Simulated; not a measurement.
# GaAs (P6_3mc): converging a phonon calculation

Wanted: convergence of the phonons of GaAs (P6_3mc) against cost.

Method: DFT LDA, scalar-relativistic, plane waves, PAW; PAW set soft_1.

**1. The starting structure**

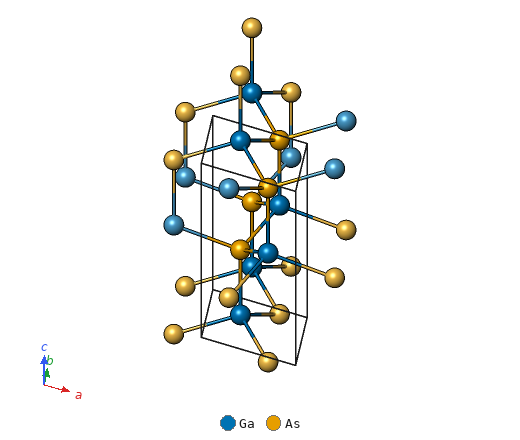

The cell as given, from a free direction (gallium blue, arsenic orange). 1×2×1 cells are drawn. Some periodic images of atoms are drawn too.

**2. Relaxing to small forces for the phonons**

The k mesh is raised to 18×18×12 since a zone-centre run on the first mesh warned that it was too coarse for the force constants, and the cell is relaxed again on it.

input.yaml reads:

```yaml
crystal:
  lattice:
    - [3.9478847616, 0.0, 0.0]
    - [-1.9739423808, 3.4189684948, 0.0]
    - [0.0, 0.0, 6.5110238606]
  atoms:
    - { symbol: Ga, position: [0.3333333333, 0.6666666667, 1.0000619263] }
    - { symbol: Ga, position: [0.6666666667, 0.3333333333, 0.5000619263] }
    - { symbol: As, position: [0.3333333333, 0.6666666667, 0.3739380737] }
    - { symbol: As, position: [0.6666666667, 0.3333333333, 0.8739380737] }
kpoints:
  mp_grid: { grid: [18, 18, 12] }
hamiltonian:
  xc: lda
  pseudopotentials: { kind: paw, paw: { folder: soft_1 }, xc_functional: pbe }
scf:
  occupations: { method: fixed }
output:
  forces: true
  stress: true
  eigenvalues: true
relax:
  adjacent_minimum: "off"
  f_tol: 0.001
  max_steps: 60
  cell: { stress_tol: 0.01 }
```

Command:

```sh
dft run input.yaml --threads 4 --pin off --max-ram 16384MiB --backend cpu --events-out ev --progress --plain --runs-dir out
```

Numbers of over 12 decimals in the logs are rounded to 6 here.

Output:

```text
Engine: dft, aarch64-unknown-linux-gnu
Pseudopotentials: kind: paw
Pseudopotential: Ga, paw, valence charge 13, recommended cutoff 420 eV (normal), soft_1/Ga.paw
Pseudopotential: As, paw, valence charge 15, recommended cutoff 420 eV (normal), soft_1/As.paw
Functional definition: SPW92
  exchange = slater_x
  correlation = pw_c
Crystal: 4 atoms, lattice volume = 87.884 Å³
[...]
cell:  # Å, volume = 87.8963 Å³
    - [3.947779, 0.0, 0]
    - [-1.973889, 3.418877, 0]
    - [0, 0, 6.512300]
  atoms:
    - { symbol: Ga, position: [0.333333, 0.666667, 1.000081] }
    - { symbol: Ga, position: [0.666667, 0.333333, 0.500081] }
    - { symbol: As, position: [0.333333, 0.666667, 0.373919] }
    - { symbol: As, position: [0.666667, 0.333333, 0.873919] }
[key lines of the parts left out:]
SCF converged after 7 iterations
Free energy (F): -16962.569336 eV
Fermi energy:    8.085703 eV
P = ⅓ Tr σ = 0.0020 GPa (0.020 kbar)
```

Elapsed: 49 s, on 4 threads of Arm Neoverse V2, shared host; peak memory 0.82 GiB.

Little changed from the start: no atom moved by 0.005 Å and no cell edge by 0.1 %.

This step gave:

```yaml
pressure: 0.002028 GPa
gap_on_the_k_mesh: 0.4985 eV
volume_per_atom: 21.97 Å³
direct_gap_on_mesh: 0.4985 eV
```

The largest force component left is 0.73 meV/Å and the pressure is 0.002 GPa, within the tolerances set. The cell now holds 21.97 Å³/atom.

**3. Modes at Γ**

The zone centre is the only wavevector solved here; it holds the modes that light can see, as far as symmetry allows. The response to a homogeneous field gives the Born charges and the dielectric tensor.

input.yaml, the sections that differ from step 2:

```yaml
crystal:
  lattice:
    - [3.9477785786, 0.0, 0.0]
    - [-1.9738892893, 3.4188765376, 0.0]
    - [0.0, 0.0, 6.5123000909]
  atoms:
    - { symbol: Ga, position: [0.3333333333, 0.6666666667, 1.0000812545] }
    - { symbol: Ga, position: [0.6666666667, 0.3333333333, 0.5000812545] }
    - { symbol: As, position: [0.3333333333, 0.6666666667, 0.3739187455] }
    - { symbol: As, position: [0.6666666667, 0.3333333333, 0.8739187455] }
output:
  eigenvalues: true
phonons:
  method: dfpt
  dielectric: true
  rigid_motions: translations
# kpoints, hamiltonian, scf: as in step 2
# relax: removed
```

Output:

```text
[...]
Crystal: 4 atoms, lattice volume = 87.896 Å³
Basis set: ecut = 420 eV, 1761 PW (Γ), exchange–correlation on 54×54×96 points (8 copies of the dense FFT grid, shifted against one another)
Bands: 34, of which v1, the nominal top of the filled ones, is band 28 counted from 1 (27 counted from 0)
Symmetry: 12 space group operations
k-points: 1037 of 3888 (irreducible under 2 space group operations, time reversal used)
[...]
SCF iter   1: F=—  HF=-16962.881037 eV  |F-HF|=—  |Δ(HF+E_count)|=         —  Δρ=4.27e-2  dr2=1.01e0  ethr=3.10e-3  ⟨swp⟩=4.9  Hψ=123907  notcnv=0  defer=3943
[...]
SCF iter  11: F=-16962.569338 eV  HF=-16962.569338 eV  |F-HF|=3.64e-12  |Δ(HF+E_count)|=  4.00e-11  Δρ=6.42e-8  dr2=1.99e-12  ethr=1.00e-12  ⟨swp⟩=11.3  Hψ=216908  notcnv=0
SCF 1 converged in 11 iterations: F = -16962.569338 eV  dr2 = 1.99e-12
[...]
DFPT response loops at Γ: preconditioner auto → Resta (q_TF=auto, 2.531 Å⁻¹)  ε∞=11.0 (no band partly filled); β = 1.00, the filter's whole step (`scf.mixing.beta` (0.50) is not read by the response loops at its default; to damp them type it under 1.00, their step now; it binds the ground state too); Broyden in place of MSR1
── the response to a field inside a basis, on 20×20×18 k-points: an SCF that follows is theirs, and a resumed run solves both again ──
Bands: 29, of which v1, the nominal top of the filled ones, is band 28 counted from 1 (27 counted from 0)
k-points: 990
[...]
Eigensolver: Dense (990 Hₖ)
SCF iter   1: F=—  HF=-16962.558008 eV  |F-HF|=—  |Δ(HF+E_count)|=         —  Δρ=1.48e-4  dr2=7.82e-6  ethr=1.00e-1
[...]
SCF iter   4: F=-16962.558007 eV  HF=-16962.558007 eV  |F-HF|=1.47e-8  |Δ(HF+E_count)|=   5.76e-7  Δρ=5.22e-6  dr2=2.01e-8  ethr=1.58e-10
SCF 1 converged in 4 iterations: F = -16962.558007 eV  dr2 = 2.01e-8
[...]
WARN: field response: ε∞ stands inside a basis, on 20×20×18 points; the force constants stand on the 18×18×12 k-mesh, whose period is 9.31 times the interband length at k = (0.0000, 0.0000, 0.0000), direct gap 0.499 eV, under 14: take them and everything formed from them as unconverged, and compare with a denser kpoints.mp_grid
SCF converged after 11 iterations
Free energy (F): -16962.569338 eV
[...]
Internal energy: -16962.569338 eV  (E = F + TS)
E sigma→0 (E₀):  -16962.569338 eV
Fermi energy:    8.085703 eV
[...]
--- Band table (eV; the first three rows and the last of 1037) ---
  k-point 0: bands = [... 24 lower, 6.7786, 7.8839, 8.0857, 8.0857, 8.5842, 8.7298, 11.5173, 11.5173, ... 2 higher]
  k-point 1: bands = [... 24 lower, 6.7957, 7.3937, 8.0550, 8.0550, 8.7522, 9.0222, 11.5460, 11.5460, ... 2 higher]
  k-point 2: bands = [... 24 lower, 6.8468, 6.8468, 7.9678, 7.9678, 8.8192, 9.5652, 11.6292, 11.6292, ... 2 higher]
  k-point 1036: bands = [... 24 lower, 3.8889, 4.2012, 5.6179, 5.8397, 10.7084, 11.5928, 12.1051, 13.1509, ... 2 higher]
--- Phonons (Γ-DFPT): 4 representative perturbations + reference, on 1037 of 3888 k-points (Σ response iterations 14) ---
  k mesh reduced under 2 symmetry operations, with k and −k counted as one. Each operation leaves every solved perturbation unchanged. A smaller set is not considered because the run solves the response to a homogeneous field
  ASR residual: 9.022e-5 → 0.000e0 eV/Å²; symmetrization residual: 4.239e-5 eV/Å²
  ASR residual per site (eV/Å²): 9.02e-5 9.02e-5 3.96e-5 3.96e-5
  Γ frequencies (cm⁻¹): 0.00 0.00 0.00 55.66 55.66 206.57 238.30 258.53 258.53 267.36 269.57 269.57
  ε∞ (high-frequency dielectric tensor):
       12.995198    -0.000000     0.000000
       -0.000000    12.995198     0.000000
        0.000000     0.000000    13.200909
  ε⁰ (static dielectric tensor: ions relaxed, cell fixed):
       14.567714    -0.000000     0.000000
       -0.000000    14.567714     0.000000
        0.000000     0.000000    15.139245
  ε⁰ − ε∞ (ionic part):
        1.572516    -0.000000     0.000000
       -0.000000     1.572516     0.000000
        0.000000     0.000000     1.938336
  softest optical mode at Γ: 55.66 cm⁻¹; the repairs (sum rule, projections) moved no ω² at Γ by more than (1.53 cm⁻¹)²
  Born effective charges Z* (e; rows j = field, columns β = displacement):
    site 0:
         1.91984   -0.00000   -0.00000
        -0.00000    1.91984   -0.00000
        -0.00000   -0.00000    2.11401
    site 1:
         1.91984   -0.00000    0.00000
        -0.00000    1.91984   -0.00000
         0.00000   -0.00000    2.11401
    site 2:
        -1.91984    0.00000   -0.00000
         0.00000   -1.91984    0.00000
        -0.00000   -0.00000   -2.11401
    site 3:
        -1.91984    0.00000   -0.00000
         0.00000   -1.91984    0.00000
        -0.00000    0.00000   -2.11401
  Z* charge neutrality: 3.919e-3 e pre-enforcement
  solved inside a basis spanned on kpoints, on 20×20×18 k-points transformed towards the longest dipole: ε∞ is read to err by 5.9e-2, Z* by 1.9e-2 e (field_mesh: kpoints solves on kpoints); Z* is corrected for what the basis lacks
  optical modes at Γ without the LO–TO term, one row a degenerate level:
      ω (cm⁻¹)  modes    IR ((D/Å)²/amu)
         55.66      2             0.0000
        206.57      1             0.0000
        238.30      1             0.0000
        258.53      2             0.0000
        267.36      1             5.7099
        269.57      2             9.4182
  optical modes at Γ + LO–TO along q̂ = [1.0000, 0.0000, 0.0000]:
      ω (cm⁻¹)  modes    IR ((D/Å)²/amu)
         55.66      2             0.0000
        206.57      1             0.0000
        238.30      1             0.0000
        258.53      2             0.0000
        267.36      1             5.7099
        269.57      1             4.7091
        285.41      1             4.7091
  optical modes at Γ + LO–TO along q̂ = [0.0000, 1.0000, 0.0000]:
      ω (cm⁻¹)  modes    IR ((D/Å)²/amu)
         55.66      2             0.0000
        206.57      1             0.0000
        238.30      1             0.0000
        258.53      2             0.0000
        267.36      1             5.7099
        269.57      1             4.7091
        285.41      1             4.7091
  optical modes at Γ + LO–TO along q̂ = [0.0000, 0.0000, 1.0000]:
      ω (cm⁻¹)  modes    IR ((D/Å)²/amu)
         55.66      2             0.0000
        206.57      1             0.0000
        238.30      1             0.0000
        258.53      2             0.0000
        269.57      2             9.4182
        286.31      1             5.7099
```

Elapsed: 28 min, on 4 threads; peak memory 10 GiB.

This step gave:

| Property | Result |
| --- | --- |
| sum-rule residual before enforcement | 9.02e-5 eV/Å² |
| miss of the charge sum rule | 0.003919 e |
| estimated error of the dielectric tensor | 0.05880 |
| estimated error of the Born charges | 0.01899 e |
| point group | 6mm |
| highest optical mode at the zone centre (no LO-TO term) | 269.6 cm⁻¹ |
| lowest optical zone-centre mode | 55.66 cm⁻¹ |
| mean high-frequency dielectric constant | 13.06 |
| largest Born charge (third of the trace) | 1.985 e |
| mean static dielectric constant | 14.76 |
| top of the zone-centre spectrum with the field | 286.3 cm⁻¹ |

Without the LO-TO term. Patterns of degenerate modes are one choice out of their space. The modes at Γ (shares of kinetic energy by element, %):

```csv
mode,frequency (cm⁻¹),symmetry,Ga %,As %
1,0.0,acoustic,48,52
2,0.0,acoustic,48,52
3,0.0,acoustic,48,52
4,55.7,E2,50,50
5,55.7,E2,50,50
6,206.6,B1,51,49
7,238.3,B1,49,51
8,258.5,E2,50,50
9,258.5,E2,50,50
10,267.4,A1,52,48
11,269.6,E1,52,48
12,269.6,E1,52,48
```

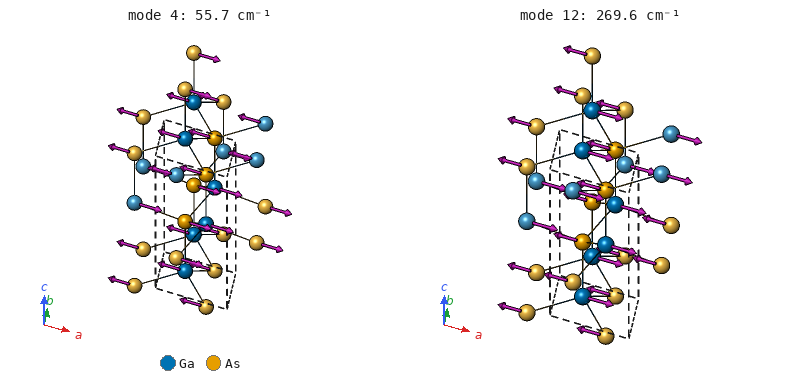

Displacement patterns of modes 4 and 12 at Γ; arrows are exaggerated. 1×2×1 cells are drawn. Some periodic images of atoms are drawn too.

Before it was imposed, the acoustic sum rule was missed by 9.0e-5 eV/Å² and the charge sum rule by 0.0039 e. Small misses are needed for a sound result but don't prove that mesh and cutoff are converged. The lowest optical mode is real, 55.7 cm⁻¹.

The log warns of the k mesh: “the force constants stand on the 18×18×12 k-mesh, whose period is 9.31 times the interband length at k = (0.0000, 0.0000, 0.0000), direct gap 0.499 eV, under 14: take them and everything formed from them as unconverged”.

**4. Another k mesh, k-mesh 6×6×4, q mesh 2×2×2**

The k mesh is changed to 6×6×4 on a small fixed q mesh, to find the coarsest that serves.

Edit input.yaml of step 3 so:

```diff
@@ -11,3 +11,3 @@
 kpoints:
-  mp_grid: { grid: [18, 18, 12] }
+  mp_grid: { grid: [6, 6, 4] }
 hamiltonian:
@@ -23 +23,9 @@
   rigid_motions: translations
+  qmesh: [2, 2, 2]
+  temperatures: { t_max: 1000, t_step: 50 }
+  qpath:
+    path:
+      - [[0.0, 0.0, 0.0], [0.5, 0.0, 0.0], [0.33333333, 0.33333333, 0.0], [0.0, 0.0, 0.0], [0.0, 0.0, 0.5], [0.5, 0.0, 0.5], [0.33333333, 0.33333333, 0.5], [0.0, 0.0, 0.5]]
+      - [[0.5, 0.0, 0.5], [0.5, 0.0, 0.0]]
+      - [[0.33333333, 0.33333333, 0.5], [0.33333333, 0.33333333, 0.0]]
+    npoints: 10
```

Output:

```text
Warning: phonons: the dynamical matrix that this run interpolates holds no multipole term above the dipole-dipole one, and a site of this crystal is no centre of inversion, so its interpolated transverse optical and acoustic branches and sound speeds can stay off near Gamma, and the density of states and the thermodynamics with them. What a run solves at a wave vector of phonons.qpoints, Gamma apart, where the deck admits one, is free of this, and under fd what a larger phonons.supercell samples
[...]
Crystal: 4 atoms, lattice volume = 87.896 Å³
Basis set: ecut = 420 eV, 1761 PW (Γ), exchange–correlation on 54×54×96 points (8 copies of the dense FFT grid, shifted against one another)
Bands: 34, of which v1, the nominal top of the filled ones, is band 28 counted from 1 (27 counted from 0)
Symmetry: 12 space group operations
k-points: 47 of 144 (irreducible under 2 space group operations, time reversal used)
[...]
SCF iter   1: F=—  HF=-16962.856584 eV  |F-HF|=—  |Δ(HF+E_count)|=         —  Δρ=4.29e-2  dr2=1.02e0  ethr=3.10e-3  ⟨swp⟩=4.9  Hψ=5637  notcnv=0  defer=167
[...]
SCF iter  11: F=-16962.541341 eV  HF=-16962.541341 eV  |F-HF|=0.00e0  |Δ(HF+E_count)|=  2.18e-11  Δρ=4.94e-8  dr2=1.33e-12  ethr=1.00e-12  ⟨swp⟩=11.1  Hψ=9711  notcnv=0
SCF 1 converged in 11 iterations: F = -16962.541341 eV  dr2 = 1.33e-12
[...]
NSCF: frozen V_eff on 8 k-points
[...]
Bands: 29, of which v1, the nominal top of the filled ones, is band 28 counted from 1 (27 counted from 0)
k-points: 450
[...]
Eigensolver: Dense (450 Hₖ)
SCF iter   1: F=—  HF=-16962.557286 eV  |F-HF|=—  |Δ(HF+E_count)|=         —  Δρ=4.34e-4  dr2=1.81e-4  ethr=1.00e-1
[...]
SCF iter   5: F=-16962.557228 eV  HF=-16962.557228 eV  |F-HF|=5.41e-8  |Δ(HF+E_count)|=   5.48e-8  Δρ=7.04e-6  dr2=3.64e-8  ethr=9.97e-10
SCF 1 converged in 5 iterations: F = -16962.557228 eV  dr2 = 3.64e-8
[...]
WARN: field response: inside a basis, on 18×18×10 points, no mesh in reach settles it: take ε∞, Z* and everything formed from them with what they may err, as stated (eps_inf_uncertainty, zstar_uncertainty_e), and compare with field_mesh: kpoints on a denser kpoints.mp_grid
[...]
DFPT response loops at q = (0, 0, -0.5) (fractional): preconditioner auto → Resta (q_TF=auto, 2.531 Å⁻¹)  ε∞=11.0 (no band partly filled); β = 1.00, the filter's whole step (`scf.mixing.beta` (0.50) is not read by the response loops at its default; to damp them type it under 1.00, their step now; it binds the ground state too); Broyden in place of MSR1
[...]
SCF converged after 11 iterations
Free energy (F): -16962.541341 eV
[...]
Internal energy: -16962.541341 eV  (E = F + TS)
E sigma→0 (E₀):  -16962.541341 eV
Fermi energy:    8.091709 eV
[...]
--- Band table (eV; the first three rows and the last of 47) ---
  k-point 0: bands = [... 24 lower, 6.7835, 7.8886, 8.0917, 8.0917, 8.5876, 8.7298, 11.5185, 11.5185, ... 2 higher]
  k-point 1: bands = [... 24 lower, 6.9351, 6.9351, 7.8426, 7.8426, 8.9297, 9.8692, 11.7614, 11.7614, ... 2 higher]
  k-point 2: bands = [... 24 lower, 7.3439, 7.3439, 7.3439, 7.3439, 9.4839, 9.4839, 12.3620, 12.3620, ... 2 higher]
  k-point 46: bands = [... 24 lower, 4.1968, 4.8458, 5.5253, 6.1996, 10.1870, 11.1567, 11.6922, 12.3738, ... 2 higher]
[...]
ASR residual: 4.937e-5 → 0.000e0 eV/Å²; symmetrization residual: 7.737e-5 eV/Å²
  ASR residual per site (eV/Å²): 4.94e-5 4.94e-5 3.91e-5 3.91e-5
[...]
ε∞ (high-frequency dielectric tensor):
       12.992526    -0.000000     0.000000
       -0.000000    12.992526     0.000000
        0.000000    -0.000000    13.317284
  ε⁰ (static dielectric tensor: ions relaxed, cell fixed):
       14.558656    -0.000000     0.000000
       -0.000000    14.558656    -0.000000
        0.000000    -0.000000    15.264055
  ε⁰ − ε∞ (ionic part):
        1.566129     0.000000     0.000000
        0.000000     1.566129    -0.000000
        0.000000    -0.000000     1.946771
[...]
Born effective charges Z* (e; rows j = field, columns β = displacement):
    site 0:
         1.92009   -0.00000   -0.00000
        -0.00000    1.92009   -0.00000
        -0.00000   -0.00000    2.12028
    site 1:
         1.92009   -0.00000    0.00000
        -0.00000    1.92009    0.00000
         0.00000    0.00000    2.12028
    site 2:
        -1.92009    0.00000    0.00000
         0.00000   -1.92009   -0.00000
         0.00000   -0.00000   -2.12028
    site 3:
        -1.92009    0.00000   -0.00000
         0.00000   -1.92009    0.00000
        -0.00000   -0.00000   -2.12028
  Z* charge neutrality: 4.085e-2 e pre-enforcement
[...]
optical modes at Γ without the LO–TO term, one row a degenerate level:
      ω (cm⁻¹)  modes    IR ((D/Å)²/amu)
         54.30      2             0.0000
        206.66      1             0.0000
        237.72      1             0.0000
        258.83      2             0.0000
        267.57      1             5.7438
        270.15      2             9.4207
  optical modes at Γ + LO–TO along q̂ = [1.0000, 0.0000, 0.0000]:
      ω (cm⁻¹)  modes    IR ((D/Å)²/amu)
         54.30      2             0.0000
        206.66      1             0.0000
        237.72      1             0.0000
        258.83      2             0.0000
        267.57      1             5.7438
        270.15      1             4.7103
        285.97      1             4.7103
  optical modes at Γ + LO–TO along q̂ = [0.0000, 1.0000, 0.0000]:
      ω (cm⁻¹)  modes    IR ((D/Å)²/amu)
         54.30      2             0.0000
        206.66      1             0.0000
        237.72      1             0.0000
        258.83      2             0.0000
        267.57      1             5.7438
        270.15      1             4.7103
        285.97      1             4.7103
  optical modes at Γ + LO–TO along q̂ = [0.0000, 0.0000, 1.0000]:
      ω (cm⁻¹)  modes    IR ((D/Å)²/amu)
         54.30      2             0.0000
        206.66      1             0.0000
        237.72      1             0.0000
        258.83      2             0.0000
        270.15      2             9.4207
        286.46      1             5.7438
--- Phonons (arbitrary-q DFPT): 4 irreducible q on the 2×2×2 mesh ---
  q = [0.0000, 0.0000, 0.0000] (star 1, of the zone-centre solve; hermiticity 6.68e-6, symmetrization 3.85e-6): -0.00 0.00 0.00 54.30 54.30 206.66 237.72 258.83 258.83 267.57 270.15 270.15
  q = [0.0000, 0.0000, -0.5000] (star 1, 4 solved perturbations in 142 linear systems a pass and spin channel, the states on 47 of 144 k-point pairs; hermiticity 1.09e-6, symmetrization 9.37e-12): 48.91 48.91 48.91 48.91 131.70 131.70 262.87 262.87 262.87 262.87 271.77 271.77
  q = [0.0000, -0.5000, 0.0000] (star 3, 6 solved perturbations on 47 of 144 k-point pairs; hermiticity 1.57e-6, symmetrization 2.97e-13): 56.96 71.57 91.49 101.90 169.63 196.88 224.21 241.25 251.94 261.45 262.26 265.71
[...]
sum rule: each row above includes the acoustic sum rule's correction from the zone centre's row sums; it moved no ω² by more than (0.44 cm⁻¹)²
  mesh force constants: q→R imaginary residual 1.51e-17; ASR residual 4.937e-5 → 0.000e0 eV/Å²; symmetrization residual 1.066e-14 eV/Å²
  interpolated dispersion: 94 rows × 12 modes
  density of states and harmonic sums: on the 18×18×10 q-mesh, interpolated from the force constants of a 2×2×2 supercell (with the dipole–dipole term)
  largest difference from the sums on the solved wave vectors: F 6.68e-2 eV, S 9.90e-5 and C_V 3.22e-5 eV/K
  zero-point energy: 0.134556 eV/cell   skipped modes (ω ≤ 0): 3   left out of the sums: 7.72e-5 of the cell's modes: C_V's classical limit lies that fraction below 3 k_B per atom; for a crystal, a wire or a layer, F and S can be off by more, and a phonons.interpolated_qmesh denser along its periods is the remedy for the sampling
```

Elapsed: 3.8 min, on 4 threads; peak memory 3.7 GiB.

The run finished; it serves as a test, and its numbers are not taken as the result.

**5. Outcome**

```json
{"highest optical mode at the zone centre (no LO-TO term), k-mesh 6×6×4": "270 cm⁻¹"}
```

All runs share the cell relaxed at the base settings, which is not exactly at rest under another k mesh or cutoff. With the field response the log warns that the k mesh is coarse for the force constants too, so the frequencies may not be converged. The PAW files were made for PBE and serve the other functionals too. These are harmonic frequencies at zero temperature: anharmonic shifts, linewidths and thermal expansion are left out.

[Logs are printed without paths, hosts, clocks, repeated set-up lines and the standing remarks that a program may print on its own settings, such as how far it seeks lower states.]

[Hosts, paths, dates, database ids (printed as entryN), source tags and the programs' standing remarks are cut or masked in the printed files.]
